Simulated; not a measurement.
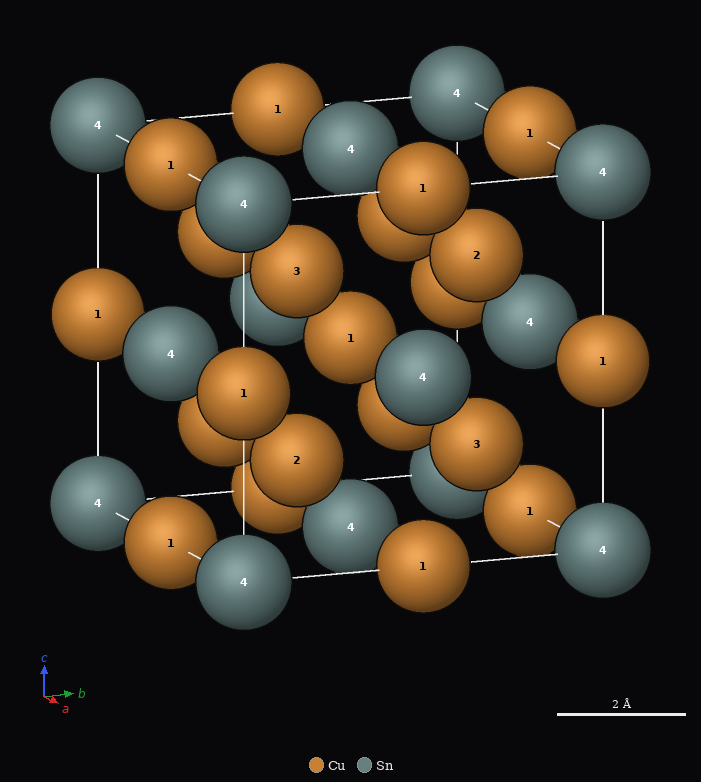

Fig. 1: The structure as given in the input (spheres-only view of the cell 4 times as large as that of the calculation, set on its symmetry axes, seen slightly off an axis; atoms are numbered from 1 in the order of the input). An atom can appear more than once, as a periodic image.

Run report: Cu₃Sn, single-point calculation

The run: single-point calculation of Cu₃Sn (4 atoms in the cell). Method and program: DFT r2SCAN, scalar-relativistic, plane waves, PAW, no spin polarisation.

The structure derives from a Materials Project entry. Figures and captions count atoms from 1; the log counts them from 0 in places.

### The input
```yaml
crystal:
  lattice:
    - [0.0, 3.0406061305, 3.0406061305]
    - [3.0406061305, 0.0, 3.0406061305]
    - [3.0406061305, 3.0406061305, 0.0]
  atoms:
    - { symbol: Cu, position: [0.5, 0.5, 0.5] }
    - { symbol: Cu, position: [0.75, 0.75, 0.75] }
    - { symbol: Cu, position: [0.25, 0.25, 0.25] }
    - { symbol: Sn, position: [0.0, 0.0, 0.0] }
basis:
  ecutwfc: 500
kpoints:
  mp_grid: { grid: [10, 10, 10] }
hamiltonian:
  xc: r2scan
scf:
  occupations: { method: gaussian, width: 0.15 }
output:
  forces: true
  stress: true
  eigenvalues: true
```

Hardware: 2 threads of AMD EPYC (Zen 5), 32 GiB of memory available, shared host.

Run as:
```bash
dft run input.yaml --threads 2 --pin off --max-ram 5120MiB --backend cpu --events-out ev --progress --plain --runs-dir out
```

### The program's output
```
Engine: dft, x86_64-unknown-linux-gnu
Pseudopotentials: kind: paw
Pseudopotential: Cu, paw, valence charge 19, recommended cutoff 500 eV (meta_gga), Cu.paw
Pseudopotential: Sn, paw, valence charge 14, recommended cutoff 500 eV (meta_gga), Sn.paw
Functional definition: r2SCAN
  parameter k0 = 0.174
  parameter k1 = 0.065
  parameter a1 = 4.9479
  exchange = r2scan_x(k0 = k0, k1 = k1, a1 = a1)
  correlation = r2scan_c
Crystal: 4 atoms, lattice volume = 56.223 Å³
Basis set: ecut = 500 eV, 1411 PW (Γ), exchange–correlation on 128×128×128 points (64 copies of the dense FFT grid, shifted against one another)
Bands: 43, of which v1, the nominal top of the filled ones, is band 36 counted from 1 (35 counted from 0)
Symmetry: 48 space group operations
Space group: Fm-3m (ITA 225), of the structure as read, at distance tolerance 3.8e-5 Å
k-points: 47 of 1000
Non-local potential: Cu, projectors of the file, l = 0: 3, l = 1: 2, l = 2: 3, l = 3: 1
Non-local potential: Sn, projectors of the file, l = 0: 2, l = 1: 2, l = 2: 2, l = 3: 2
PAW form: soft (Blöchl's): semilocal exchange-correlation on the pseudo side does not see the compensation charge
PAW frozen core: Cu, regenerated for the run's functional (the file was generated under x = pbe(κ = 0.804, μ = 0.2195149727645171), c = pbe(β = 0.06672455060314922))
PAW frozen core: Sn, regenerated for the run's functional (the file was generated under x = pbe(κ = 0.804, μ = 0.2195149727645171), c = pbe(β = 0.06672455060314922))
PAW one-centre angular grid: Cu, 590 points (default); XC on 160 Gauss nodes
PAW one-centre angular grid: Sn, 590 points (default); XC on 249 of its mesh's 2787 points in the sphere
Initial density: superposition of atomic densities (neutral atoms: chi_scale 0, normalization atom), corrected by the library's trained network
Initial wavefunctions: pseudopotential atomic-orbital guess
Functional: x = r2scan, c = r2scan; τ floored in thin density (d = 2e-4 eV/Å³)
SCF iter   1: F=—  HF=-25932.078013 eV  |F-HF|=—  |Δ(HF+E_count)|=         —  Δρ=3.59e-2  dr2=4.23e-1  dr2_τ=4.02e-3  ethr=1.77e-3  ⟨swp⟩=6.0  Hψ=7354  notcnv=0  defer=8
preconditioner: auto → Kerker (q_TF=auto, 2.836 Å⁻¹)  [metal: Δε(μ)=0.049 eV  Ē_g=13.899 eV  σ=0.150 eV  W_gap=0.18  n_scr=14 (ndim 8)  ℏωp=34.0 eV  f_vac=0.000  D(μ)=0.75/eV (n_scr^D=0)]
SCF iter   2: F=—  HF=-25932.042329 eV  |F-HF|=—  |Δ(HF+E_count)|=   3.57e-2  Δρ=1.26e-2  dr2=3.55e-2  dr2_τ=3.76e-3  ethr=5.96e-4  ⟨swp⟩=2.0  Hψ=3427  notcnv=0  defer=104
SCF iter   3: F=—  HF=-25932.011793 eV  |F-HF|=—  |Δ(HF+E_count)|=   3.05e-2  Δρ=7.82e-3  dr2=2.56e-2  dr2_τ=1.43e-4  ethr=5.00e-5  ⟨swp⟩=2.0  Hψ=3796  notcnv=0  defer=104
SCF iter   4: F=—  HF=-25932.005488 eV  |F-HF|=—  |Δ(HF+E_count)|=   6.31e-3  Δρ=2.04e-3  dr2=1.62e-3  dr2_τ=2.66e-5  ethr=3.60e-5  ⟨swp⟩=1.3  Hψ=2406  notcnv=0  defer=104
SCF iter   5: F=—  HF=-25932.005381 eV  |F-HF|=—  |Δ(HF+E_count)|=   1.06e-4  Δρ=1.28e-3  dr2=4.11e-4  dr2_τ=5.97e-6  ethr=2.28e-6  ⟨swp⟩=2.0  Hψ=2733  notcnv=0  defer=104
SCF iter   6: F=—  HF=-25932.005759 eV  |F-HF|=—  |Δ(HF+E_count)|=   3.78e-4  Δρ=5.00e-4  dr2=6.16e-5  dr2_τ=1.36e-6  ethr=5.79e-7  ⟨swp⟩=2.0  Hψ=2729  notcnv=0  defer=104
SCF iter   7: F=—  HF=-25932.005837 eV  |F-HF|=—  |Δ(HF+E_count)|=   7.82e-5  Δρ=1.23e-4  dr2=4.59e-6  dr2_τ=8.05e-8  ethr=8.67e-8  ⟨swp⟩=2.0  Hψ=3584  notcnv=0  defer=105
SCF iter   8: F=—  HF=-25932.005839 eV  |F-HF|=—  |Δ(HF+E_count)|=   2.20e-6  Δρ=2.68e-5  dr2=3.26e-7  dr2_τ=3.92e-9  ethr=6.46e-9  ⟨swp⟩=2.0  Hψ=2772  notcnv=0  defer=105
SCF iter   9: F=-25932.005839 eV  HF=-25932.005839 eV  |F-HF|=7.09e-10  |Δ(HF+E_count)|=   2.73e-8  Δρ=4.97e-6  dr2=1.03e-8  dr2_τ=1.93e-10  ethr=1.41e-10  ⟨swp⟩=8.4  Hψ=8446  notcnv=0
SCF 1 converged in 9 iterations: F = -25932.005839 eV  dr2 = 1.03e-8
  greatest PAW one-centre occupation: 1.000 electrons in one spin orbital (limit 2), on the Cu atom at site 0 (counted from 0), in its partial waves of l = 0
SCF converged after 9 iterations
Free energy (F): -25932.005839 eV
Harris-Foulkes:  -25932.005839 eV  (|F-HF|=7.09e-10)
Internal energy: -25931.996022 eV  (E = F + TS)
E sigma→0 (E₀):  -25932.000931 eV
Entropy (-TS):   -0.009817 eV (-2.454 meV/atom)
Fermi energy:    16.526309 eV
--- Per-component energies (eV) ---
  E_band       = -1214.738714
  E_kinetic    = 1088.546454
  E_local      = -13661.417706  (includes V_loc(G=0)·N_el)
  E_nonlocal   = 1166.524581
  E_hartree    = 6249.610257
  E_xc         = -624.402994
  E_vxc        = -476.483424  (∫ρ·V_xc dr)
  E_paw        = -9208.880722  (= ΣΔE_a)
  E_vpaw       = -1864.463205  (= ΣTr[D̂ρ^β])
  E_aug_tail   = 0.000429  (compensation charges beyond the density's cutoff)
  E_vtau       = 33.342215  (kinetic-family band-sum trace: ∫τ·v_τ [+ j·A + Jᵃ·Aᵃ] dr)
  E_ewald      = -10941.808318
  E_core_change = -0.168004  (= ΣΔE_core)
  E_smearing   = -0.009817  (= −TS)
  E_closure    = 0.000000  (closes the sum)
  Σ components = -25932.005839   (vs F -25932.005839, Δ=0.00e0)
--- Forces (eV/Å), atoms counted from 1 ---
  atom   1  Cu     0.00000000    -0.00000000     0.00000000
  atom   2  Cu     0.00000000     0.00000000     0.00000000
  atom   3  Cu    -0.00000000    -0.00000000     0.00000000
  atom   4  Sn    -0.00000000     0.00000000     0.00000000
  max |Σ_I F_I| component: 4.63e-18 eV/Å
--- Stress (GPa, compression-positive) ---
        0.127015      -0.000000       0.000000
        0.000000       0.127015       0.000000
       -0.000000      -0.000000       0.127015
  P = ⅓ Tr σ = 0.1270 GPa (1.270 kbar)
--- Band table (eV; the first three rows and the last of 47) ---
  k-point 0: bands = ["-100.6829", "-100.6819", "-100.2063", "-56.5170", "-56.5170", "-56.5170", "-56.5117", "-56.5117", "-56.5117", "-56.0432", "-56.0432", "-56.0432", "-6.0511", "-6.0511", "-6.0511", "-5.9947", "-5.9947", "4.3673", "11.5348", "11.5348", "11.5348", "11.8571", "11.8571", "12.6635", "12.6635", "12.6635", "13.4880", "13.4880", "13.4880", "13.4936", "13.4936", "13.7434", "13.7434", "18.5719", "18.8587", "18.8587", "18.8587", "20.0108", "20.0108", "20.0108", "21.1289", "21.9653", "21.9653"]
  k-point 1: bands = ["-100.6828", "-100.6819", "-100.2063", "-56.5169", "-56.5168", "-56.5168", "-56.5118", "-56.5118", "-56.5117", "-56.0432", "-56.0432", "-56.0432", "-6.0510", "-6.0500", "-6.0500", "-5.9944", "-5.9944", "4.4953", "11.4249", "11.5204", "11.5204", "11.9184", "11.9184", "12.6470", "12.6470", "12.6667", "13.3577", "13.3658", "13.3658", "13.5839", "13.5839", "13.7343", "13.7343", "17.2166", "18.5350", "18.5350", "18.9279", "20.3545", "20.3545", "20.4701", "21.5596", "21.8346", "21.8346"]
  k-point 2: bands = ["-100.6827", "-100.6820", "-100.2063", "-56.5167", "-56.5165", "-56.5165", "-56.5122", "-56.5122", "-56.5120", "-56.0433", "-56.0431", "-56.0431", "-6.0510", "-6.0474", "-6.0474", "-5.9935", "-5.9935", "4.8736", "11.0497", "11.5101", "11.5101", "12.0553", "12.0553", "12.6049", "12.6049", "12.6067", "13.0721", "13.2168", "13.2168", "13.6310", "13.6310", "13.7245", "13.7245", "15.7525", "18.1130", "18.1130", "18.6219", "20.2524", "20.2524", "20.9675", "21.8173", "22.3325", "22.3325"]
  k-point 46: bands = ["-100.6824", "-100.6823", "-100.2064", "-56.5187", "-56.5178", "-56.5157", "-56.5134", "-56.5105", "-56.5104", "-56.0434", "-56.0431", "-56.0428", "-6.0527", "-6.0414", "-6.0286", "-6.0004", "-5.9852", "7.5453", "9.8642", "10.5613", "11.0868", "12.1277", "12.3369", "12.4724", "12.4955", "12.6497", "12.7204", "13.0515", "13.0810", "13.6175", "13.6726", "13.7101", "13.7711", "13.8885", "13.8945", "13.9342", "19.5798", "20.2485", "21.9267", "22.5350", "27.2441", "27.8664", "28.0406"]
```

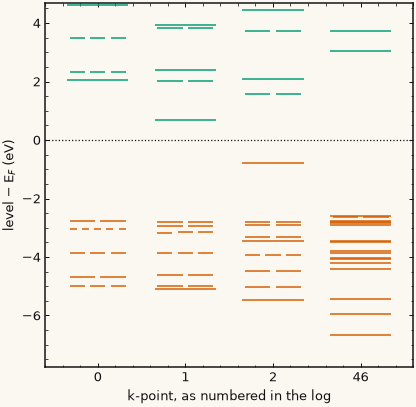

Fig. 2: Kohn–Sham levels near the Fermi level (dotted) at the few k-points that the log prints; levels within 0.02 eV of each other stand side by side. The system is metallic on the full mesh.

### Key numbers

| quantity | value |
| --- | --- |
| outcome | converged |
| space group (tolerance 0.01 Å) | Fm-3m (225) |
| electrons treated | 71 |
| free energy | −25932.0058 eV |
| Fermi energy | 16.526 eV |
| gap on the k-point mesh | none (metallic) |
| pressure | 0.13 GPa |
| largest force (length of the vector) | under 0.001 eV/Å |
| wall time | 2.4 s (CPU time 4.5 s) |
| peak memory | 0.62 GiB |
